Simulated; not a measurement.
# H_i (bond centre, by N) (−1) in a 120-atom cell of Be3N2 (P6_3/mmc), part 2 of 2

Wanted: the geometry of H_i (bond centre, by N) at charge −1 in Be3N2 (P6_3/mmc), and the states that it brings. We take a cell of 120 host atoms with 1 H put in.

Plane-wave PAW DFT, PBEsol; relaxation and single points of a defect supercell at fixed charge in a uniform background.

So far: Starting point; Relaxing the atoms, PBEsol.

### 3. Levels and charges at this geometry

Level of this step: plane-wave PAW DFT, PBEsol; single point of a charged defect supercell on the structure relaxed with PBEsol.

Defect states can disperse in a cell of this size, so the energy is taken again at a 2×2×2 shifted mesh, on the relaxed structure. This run also reports how far each state near the gap is spread.

The sampling is now a 2×2×2 shifted mesh.

File qm1.point/input.yaml:

```yaml
crystal:
  checkpoint: "../qm1.relax.run"
  host: checkpoint
total_charge: -1
basis:
  ecutwfc: 420
  xc_grid: 2
hamiltonian:
  xc: pbesol
kpoints:
  mp_grid: { grid: [2, 2, 2], shift: [0.5, 0.5, 0.5] }
scf:
  occupations: { method: fermi_dirac, width: 0.01 }
  max_iter: 60
output:
  forces: true
  eigenvalues: true
  charged_corrections:
    epsilon: [4.54, 4.54, 5.47]
    static_epsilon: [11.71, 11.71, 32.82]
    defect_position: [0.5, 0.583333, 0.539243]
  eigenstates: { localisation: true }
  populations: true
  band_densities: [{ bands: [v1, v1] }, { bands: [c1, c1] }]
  write_density: true
  write_potential: true
  volumetric_format: npy
checkpoint:
  read: "../qm1.relax.run"
  write: "../qm1.point.run"
  compress: false
  write_wavefunctions: false
  write_every: 100000
```

Run with:

```console
dft run input.yaml --threads 4 --pin off --max-ram 7536MiB --backend cpu --events-out ev --progress --plain --runs-dir out
```

Numbers of over 12 decimals in the logs are rounded to 6 here.

Output:

```text
[...]
crystal.checkpoint: the structure is that of <dir>, a `relax` run, at its step 18: its result, under pbesol at a charge of -1 e; 121 atoms read, 0 with a starting moment; crystal.structure_sha256 for this input is
[...]
Crystal: 121 atoms, lattice volume = 812.349 Å³
Basis set: ecut = 420 eV, 15933 PW (Γ), exchange–correlation on 144×144×144 points (8 copies of the dense FFT grid, shifted against one another)
Bands: 314, of which v1, the nominal top of the filled ones, is band 193 counted from 1 (192 counted from 0)
Symmetry: 1 space group operations
[...]
k-points: 4 of 8 (time reversal used)
[...]
iter 1 solved again at ethr=2.07e-7 eV; its pass at ethr=3.10e-3 eV (dr2=7.99e-4 eV) is discarded
[...]
SCF iter   6: F=-24809.989074 eV  HF=-24809.989074 eV  |F-HF|=1.71e-9  |Δ(HF+E_count)|=   5.71e-9  Δρ=4.25e-7  dr2=2.34e-9  ethr=6.00e-12  ⟨swp⟩=20.2  Hψ=9201  notcnv=0
SCF 1 converged in 6 iterations: F = -24809.989074 eV  dr2 = 2.34e-9
[...]
SCF converged after 6 iterations
Free energy (F): -24809.989074 eV
[...]
Internal energy: -24809.989074 eV  (E = F + TS)
E sigma→0 (E₀):  -24809.989074 eV
Fermi energy:    10.105128 eV
[...]
--- Forces (eV/Å), atoms counted from 1 ---
  atom   1  Be    -0.00296859    -0.00501740    -0.00398678
  atom   2  Be     0.00373153    -0.00415496    -0.00485337
  [... 3 atoms left out ...]
  atom   6  Be     0.02567194    -0.01156313     0.00448427
  [... 35 atoms left out ...]
  atom  42  Be    -0.00042871    -0.00603392    -0.00795454
  [... 11 atoms left out ...]
  atom  54  N      0.00678400     0.00887998     0.00023201
  [... 39 atoms left out ...]
  atom  94  Be    -0.00253467     0.01266682    -0.00579701
  atom  95  Be     0.00088595    -0.00172566     0.00541756
  [... 5 atoms left out ...]
  atom 101  Be     0.00322907    -0.00990548    -0.00517779
  [... 10 atoms left out ...]
  atom 112  N     -0.00584364     0.00918635     0.00135569
  atom 113  N      0.00041969     0.00311655     0.00288985
  [... 4 atoms left out ...]
  atom 118  N      0.00037835    -0.00707037    -0.02207959
  [... 2 atoms left out ...]
  atom 121  H      0.00103841     0.00178401     0.00512667
  max |Σ_I F_I| component: 6.42e-5 eV/Å
[...]
F Makov-Payne    = n/a  (the rows are of the electrons' constant alone; dft place-levels tells what screens the charge)
[...]
--- Band table (eV) ---
[...]
[... further k-points left out ...]
--- Löwdin populations: 121 sites ---
  site symbol       q [e]
     0     Be      0.5210
     1     Be      0.5210
  [... 3 atoms left out ...]
     5     Be      0.5041
  [... 35 atoms left out ...]
    41     Be      0.5271
  [... 11 atoms left out ...]
    53      N      6.8035
  [... 39 atoms left out ...]
    93     Be      0.5041
    94     Be      0.5191
  [... 5 atoms left out ...]
   100     Be      0.5185
  [... 10 atoms left out ...]
   111      N      6.8035
   112      N      6.7863
  [... 4 atoms left out ...]
   117      N      6.8584
  [... 2 atoms left out ...]
   120      H      1.7061
  spilling = 0.049274 (of n_electrons = 386.000000)
--- Band densities, each state counted as filled ---
  window                                       electrons  max residual (eV)  cut levels
  bands: [v1, v1]                               2.000000             1.6e-9           0
  bands: [c1, c1]                               2.000000             1.1e-5           0
```

The job ended after 1.7 min (4 threads of Arm Neoverse V2, shared host; peak memory 4.7 GiB).

The column dr2 measures how far the density is from self-consistency, as an energy; F and HF (Harris–Foulkes) agree once it is small.

Under PBEsol at a 2×2×2 shifted mesh the largest force component on this structure is 0.03 eV/Å.

States next to the filling edge at the first k-point, on the run's own zero (eigenstates.tsv). The participation number counts the atoms that a state is spread over, of 121; bands count from 0.

```
spin  band  energy (eV)  occupation  participation  largest share on  share
both   187        7.356        2.00           53.4              N118   0.04
both   188        7.413        2.00           62.1               N87   0.04
both   189        7.427        2.00           58.7               N58   0.03
both   190        7.458        2.00           60.3               N57   0.04
both   191        7.733        2.00           64.8               N57   0.03
both   192        8.361        2.00           12.1              H121   0.24
both   193       12.289        0.00           96.7              Be76   0.02
both   194       12.312        0.00           86.4              Be75   0.02
both   195       12.518        0.00           81.9             Be107   0.03
both   196       12.904        0.00           93.9              Be73   0.02
both   197       12.933        0.00           90.1              Be17   0.03
```

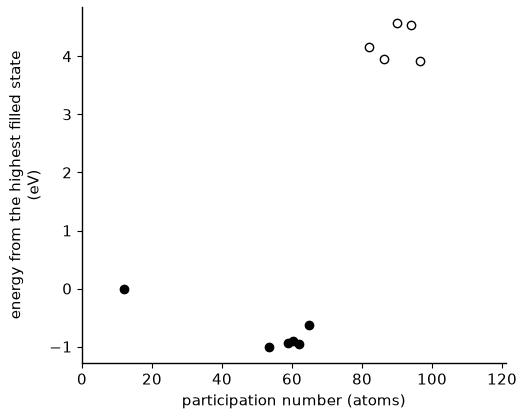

States next to the filling edge at the first k-point: energy against spread. Filled marks are occupied, open marks empty.

Under PBEsol at the first k-point of a 2×2×2 shifted mesh, the highest filled state is spread over 12 of 121 atoms, and the lowest empty one, 3.93 eV above it, is spread over 97 of 121 atoms.

Valence electrons by atom (Löwdin), nearest atoms first, with the excess over far atoms of the same element, which can also hold differences between inequivalent host sites (the log counts sites from 0):

```csv
atom,distance from the centre (Å),electrons,excess
Be94,0.85,0.504,-0.017
N112,1.00,6.804,-0.025
H121,1.66,1.706,-
Be101,1.83,0.519,-0.002
Be42,1.86,0.527,0.006
Be6,1.99,0.504,-0.017
Be95,2.16,0.519,-0.002
N113,2.25,6.786,-0.042
```

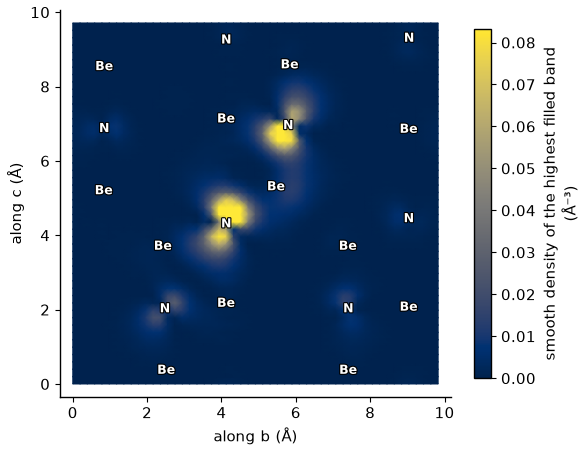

Smooth density of the highest filled band in the bc plane at fractional x = 0.500, through the centre, with atoms of Be and N within 0.45 Å of it.

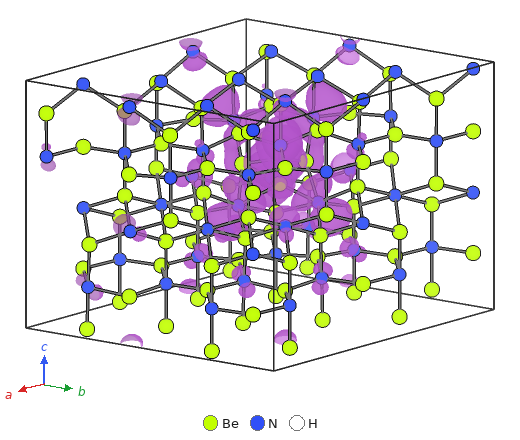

Surface of smooth density of the highest filled band = 0.0098 Å⁻³, which holds about 70 % of the integral of its size.

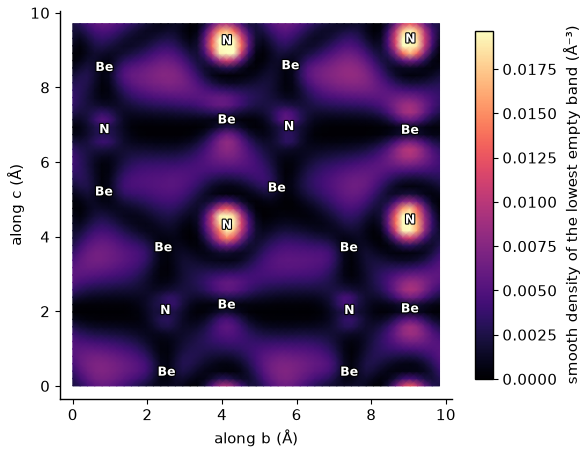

Smooth density of the lowest empty band in the bc plane at fractional x = 0.500, through the centre, with atoms of Be and N within 0.45 Å of it.

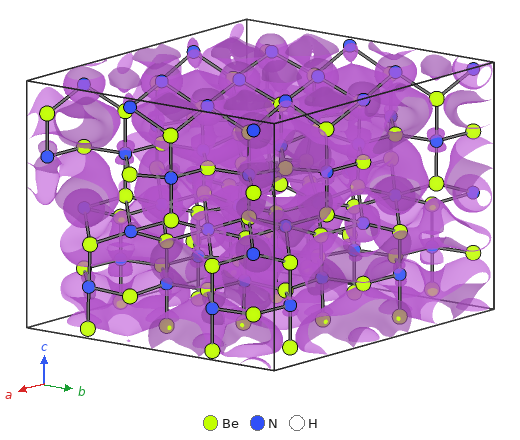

Surface of smooth density of the lowest empty band = 0.0027 Å⁻³, which holds about 70 % of the integral of its size.

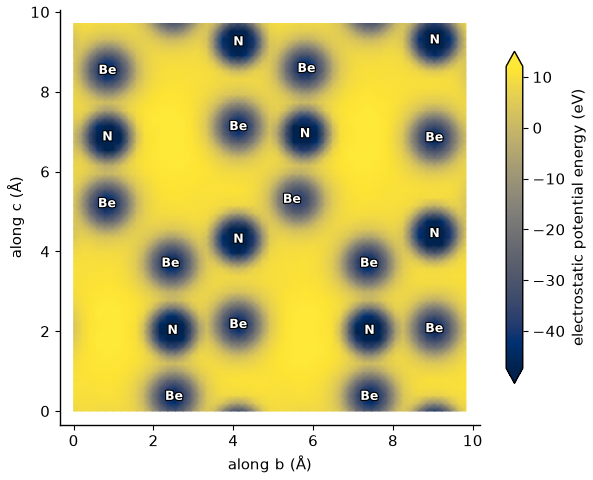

Electrostatic potential energy in the bc plane at fractional x = 0.500, through the centre, with atoms of Be and N within 0.45 Å of it. With pseudopotentials it is smooth inside the atoms' cores, unlike the true potential.

### 4. A twin run

The first relaxation is repeated from undisplaced atoms, with a change in its input.

File qm1.try0/input.yaml:

```yaml
crystal:
  lattice:
    - [4.25594168, 2.45716908, 0.0]
    - [-4.25594168, 2.45716908, 0.0]
    - [0.0, 0.0, 9.71005664]
  atoms:
    - { symbol: Be, position: [0.0, 0.66666667, 0.07824696] }
    - { symbol: Be, position: [0.33333333, 0.33333333, 0.07824696] }
    - { symbol: Be, position: [0.66666667, 0.0, 0.07824696] }
    - { symbol: Be, position: [0.0, 0.33333333, 0.57824696] }
    - { symbol: Be, position: [0.33333333, 0.0, 0.57824696] }
    - { symbol: Be, position: [0.66666667, 0.66666667, 0.57824696] }
    - { symbol: Be, position: [0.0, 0.33333333, 0.92175304] }
    - { symbol: Be, position: [0.33333333, 0.0, 0.92175304] }
    - { symbol: Be, position: [0.66666667, 0.66666667, 0.92175304] }
    - { symbol: Be, position: [0.0, 0.66666667, 0.42175304] }
    - { symbol: Be, position: [0.33333333, 0.33333333, 0.42175304] }
    - { symbol: Be, position: [0.66666667, 0.0, 0.42175304] }
    - { symbol: Be, position: [0.0, 0.0, 0.25] }
    - { symbol: Be, position: [0.33333333, 0.66666667, 0.25] }
    - { symbol: Be, position: [0.66666667, 0.33333333, 0.25] }
    - { symbol: Be, position: [0.0, 0.0, 0.75] }
    - { symbol: Be, position: [0.33333333, 0.66666667, 0.75] }
    - { symbol: Be, position: [0.66666667, 0.33333333, 0.75] }
    - { symbol: "N", position: [0.0, 0.0, 0.0] }
    - { symbol: "N", position: [0.33333333, 0.66666667, 0.0] }
    - { symbol: "N", position: [0.66666667, 0.33333333, 0.0] }
    - { symbol: "N", position: [0.0, 0.0, 0.5] }
    - { symbol: "N", position: [0.33333333, 0.66666667, 0.5] }
    - { symbol: "N", position: [0.66666667, 0.33333333, 0.5] }
    - { symbol: "N", position: [0.0, 0.66666667, 0.25] }
    - { symbol: "N", position: [0.33333333, 0.33333333, 0.25] }
    - { symbol: "N", position: [0.66666667, 0.0, 0.25] }
    - { symbol: "N", position: [0.0, 0.33333333, 0.75] }
    - { symbol: "N", position: [0.33333333, 0.0, 0.75] }
    - { symbol: "N", position: [0.66666667, 0.66666667, 0.75] }
  supercell: [2, 2, 1]
  defects:
    - { interstitial: { symbol: H, position: [0.5, 0.583333, 0.539243] } }
total_charge: -1
basis:
  ecutwfc: 420
  xc_grid: 2
hamiltonian:
  xc: pbesol
kpoints:
  mp_grid: { grid: [1, 1, 1], shift: [0.25, 0.25, 0.25] }
scf:
  occupations: { method: fermi_dirac, width: 0.01 }
  max_iter: 60
output:
  forces: true
  charged_corrections:
    epsilon: [4.54, 4.54, 5.47]
    static_epsilon: [11.71, 11.71, 32.82]
    defect_position: [0.5, 0.583333, 0.539243]
relax:
  f_tol: 0.02
  max_steps: 40
  escape_saddle: false
```

Output:

```text
[...]
Crystal: 121 atoms, lattice volume = 812.349 Å³
Basis set: ecut = 420 eV, 15933 PW (Γ), exchange–correlation on 144×144×144 points (8 copies of the dense FFT grid, shifted against one another)
Bands: 314, of which v1, the nominal top of the filled ones, is band 193 counted from 1 (192 counted from 0)
Symmetry: 1 space group operations
k-points: 1
[...]
SCF iter   1: F=—  HF=-24800.761479 eV  |F-HF|=—  |Δ(HF+E_count)|=         —  Δρ=1.54e-2  dr2=2.01e0  ethr=1.77e-3  ⟨swp⟩=10.0  Hψ=1818  notcnv=0  defer=86
[...]
SCF iter   6: F=-24800.160992 eV  HF=-24800.160995 eV  |F-HF|=3.21e-6  |Δ(HF+E_count)|=   1.55e-5  Δρ=2.85e-5  dr2=7.28e-6  ethr=2.59e-9  ⟨swp⟩=3.0  Hψ=1000  notcnv=0
SCF 1 converged in 6 iterations: F = -24800.160992 eV  dr2 = 7.28e-6
[...]
relax step   1: F+E_penalty+E_count = -24800.16099195 eV  Δ(F+E_penalty+E_count) = +0.000e0 eV  max|allowed force component| = 1.603e1 eV/Å  Δτ_max = 0.0000 Å  (6 SCF iters, dr2 threshold 1.00e-5 eV, accepted)
[...]
relax step   2: F+E_penalty+E_count = -24803.43749731 eV  Δ(F+E_penalty+E_count) = -3.277e0 eV  max|allowed force component| = 8.491e0 eV/Å  Δτ_max = 0.1583 Å  (6 SCF iters, dr2 threshold 1.00e-4 eV, accepted)
[...]
relax step   5: F+E_penalty+E_count = -24806.93254383 eV  Δ(F+E_penalty+E_count) = -5.145e-1 eV  max|allowed force component| = 1.967e0 eV/Å  Δτ_max = 0.1954 Å  (6 SCF iters, dr2 threshold 1.00e-4 eV, accepted)
[...]
relax step  10: F+E_penalty+E_count = -24809.08775874 eV  Δ(F+E_penalty+E_count) = -1.351e-1 eV  max|allowed force component| = 4.066e-1 eV/Å  Δτ_max = 0.1954 Å  (6 SCF iters, dr2 threshold 3.35e-5 eV, accepted)
[...]
relax step  15: F+E_penalty+E_count = -24809.97258006 eV  Δ(F+E_penalty+E_count) = -2.865e-1 eV  max|allowed force component| = 3.182e-1 eV/Å  Δτ_max = 0.2000 Å  (6 SCF iters, dr2 threshold 1.00e-4 eV, accepted)
[...]
relax step  18: F+E_penalty+E_count = -24810.02100206 eV  Δ(F+E_penalty+E_count) = -1.526e-8 eV  max|allowed force component| = 1.389e-2 eV/Å  Δτ_max = 0.0000 Å  (7 SCF iters, accepted)
NSCF: frozen V_eff on 1 k-points
[...]
SCF converged after 7 iterations
Free energy (F): -24810.021002 eV
[...]
Internal energy: -24810.021002 eV  (E = F + TS)
E sigma→0 (E₀):  -24810.021002 eV
Fermi energy:    10.326448 eV
[...]
--- Forces (eV/Å), atoms counted from 1 ---
  atom   1  Be    -0.00044320    -0.00476495     0.00479343
  atom   2  Be    -0.00213059    -0.00519258     0.00575571
  [... 3 atoms left out ...]
  atom   6  Be     0.00488044    -0.00702325    -0.01000683
  [... 35 atoms left out ...]
  atom  42  Be     0.00714706     0.00175579    -0.01388698
  [... 11 atoms left out ...]
  atom  54  N      0.00383188    -0.00298107     0.00626934
  [... 39 atoms left out ...]
  atom  94  Be    -0.00510980     0.01060890    -0.00764996
  atom  95  Be     0.00439451     0.00281025    -0.00168285
  [... 5 atoms left out ...]
  atom 101  Be    -0.00535629     0.01062841     0.00352319
  [... 4 atoms left out ...]
  atom 106  Be     0.00195901     0.00612494     0.00243578
  [... 5 atoms left out ...]
  atom 112  N     -0.01047314    -0.00363876     0.00598957
  atom 113  N     -0.00441505     0.00219025     0.00351086
  [... 7 atoms left out ...]
  atom 121  H      0.00230355    -0.00395256    -0.00908326
  max |Σ_I F_I| component: 6.69e-5 eV/Å
[...]
--- Band table (eV) ---
[...]
--- Relaxed structure (18 steps of the walk, 18 accepted, 0 SCFs on fresh bases) ---
  F+E_penalty+E_count = -24810.02100206 eV   max|allowed force component| = 1.389e-2 eV/Å
  atoms:
    - { symbol: Be, position: [0.000814, 0.330485, 0.078377] }
    - { symbol: Be, position: [0.164534, 0.166750, 0.078370] }
[...]
- { symbol: Be, position: [0.334816, 0.364918, 0.586816] }
[...]
- { symbol: Be, position: [0.334896, 0.501004, 0.413459] }
[...]
- { symbol: N, position: [0.334679, 0.671415, 0.483766] }
[...]
- { symbol: Be, position: [0.471433, 0.637342, 0.586828] }
    - { symbol: Be, position: [0.663887, 0.500768, 0.574348] }
    [... 5 atoms left out ...]
    - { symbol: Be, position: [0.667888, 0.673628, 0.421848] }
    [... 4 atoms left out ...]
    - { symbol: Be, position: [0.501729, 0.500679, 0.774654] }
    [... 5 atoms left out ...]
    - { symbol: N, position: [0.505460, 0.500634, 0.483849] }
    - { symbol: N, position: [0.673056, 0.838980, 0.501674] }
    [... 7 atoms left out ...]
    - { symbol: H, position: [0.334973, 0.501052, 0.629985] }
```

The job ended after 3.1 min (4 threads; peak memory 1.6 GiB).

The change under test: symmetric start. Keys that steer the run, such as step limits, occupations and the start, can differ too, as the input shows.

Step by step:

```
step  energy less that of the first step (eV)  largest force component (eV/Å)
   1                                   0.0000                         16.0328
   2                                  -3.2765                          8.4915
   3                                  -5.2947                          3.3721
   4                                  -6.2570                          1.9810
   5                                  -6.7716                          1.9670
   6                                  -7.6822                          2.5047
   7                                  -8.3301                          1.7942
   8                                  -8.5855                          1.2711
   9                                  -8.7916                          0.4824
  10                                  -8.9268                          0.4066
  11                                  -9.0446                          0.3986
  12                                  -9.1657                          0.3680
  13                                  -9.3027                          0.3501
  14                                  -9.5251                          0.5043
  15                                  -9.8116                          0.3182
  16                                  -9.8525                          0.1762
  17                                  -9.8600                          0.0139
  18                                  -9.8600                          0.0139
```

The atoms that moved most (Å):

```csv
atom,dx,dy,dz,length
H121,-0.704,-1.215,0.881,1.658
Be35,0.266,0.161,0.083,0.322
Be6,-0.256,0.163,0.083,0.315
Be94,0.006,-0.284,0.083,0.297
Be48,0.002,0.012,0.240,0.241
Be106,0.009,0.012,0.239,0.240
Be17,0.006,0.006,0.239,0.239
N112,0.041,0.030,-0.157,0.165
```

With the change (symmetric start) the relaxation ends 0.000 eV above the first, level with it.

From the caveats of place-levels on the PBEsol run of this state at a 2×2×2 shifted mesh, each cut to its opening words:

- charge −1: it parts from the run at its places by a charge that spreads by about 1.7 Å along one vector (1.5 Å or more is wide), by its potential at epsilon [4.54, 4.54, [...]
- charge −1: the far atoms show a dipole or second moment of the defect's charge, for which the correction takes or leaves out 0.141 eV: further moments aren't read, and [...]
- charge −1: its displacements don't fall off away from the defect: farther atoms stand 0.021 Å off the host's places

The relaxation ends 81 meV an atom lower, with a largest force component of 0.014 eV/Å.

### 5. Results

| Item | Value |
| --- | --- |
| charge | −1 |
| total moment | none, the run has no spin polarisation |
| energy gained in the first finished relaxation of this state as set up | 11.79 eV, from the start as set up |
| largest displacement from the places given at the start | 1.66 Å |
| neighbours of H121 | Be 1.40, Be 1.40, Be 1.40, N 2.07, N 2.07, N 2.07, Be 2.10 Å |
| highest filled state at the first k-point | spread over 12 of 121 atoms |
| lowest empty state at the first k-point | 3.93 eV above it, spread over 97 of 121 atoms |

**Reading.** At charge −1 the cell relaxes by 11.79 eV from its start (a figure that depends in part on that start) in its first finished relaxation; after the last one (PBEsol) atoms stand up to 1.66 Å from the places given at the start; at the first k-point the highest filled state is spread over 12 of 121 atoms and the lowest empty one lies 3.93 eV above it. place-levels (PBEsol) holds charge −1 at 0 μB, and puts (0/−1) at 1.37 eV (no change of the lowest state) above the valence top, with a gap of 3.25 eV. The energy fell by 11.791 eV from the randomly displaced start; against the sites as typed, H121 ends farthest off, by 1.66 Å, once the mean shift is taken out. H121 ends 1.66 Å from where it was put, so the defect's name tells the start alone. Against a neutral run at the same places, place-levels reads the difference in charge as wide (1.67 Å where it is widest against the cell, wide from 1.47 Å); the carrier so read can be that of either run. With the change (symmetric start) the relaxation ends 0.000 eV above the first, level with it. What this leaves open: PBEsol makes the gap too small and tends to spread out bound carriers.

[Logs are printed without paths, hosts, clocks, repeated set-up lines and the standing remarks that a program may print on its own settings, such as how far it seeks lower states.]

[Hosts, paths, dates, database ids (printed as entryN), source tags and the programs' standing remarks are cut or masked in the printed files.]

[A defect's name tells the site on which it was built; relaxed atoms can leave that site.]

[For some hosts the program warned that the k-mesh of the response run may be too coarse for force constants and the static dielectric constant; such warnings are not shown here.]
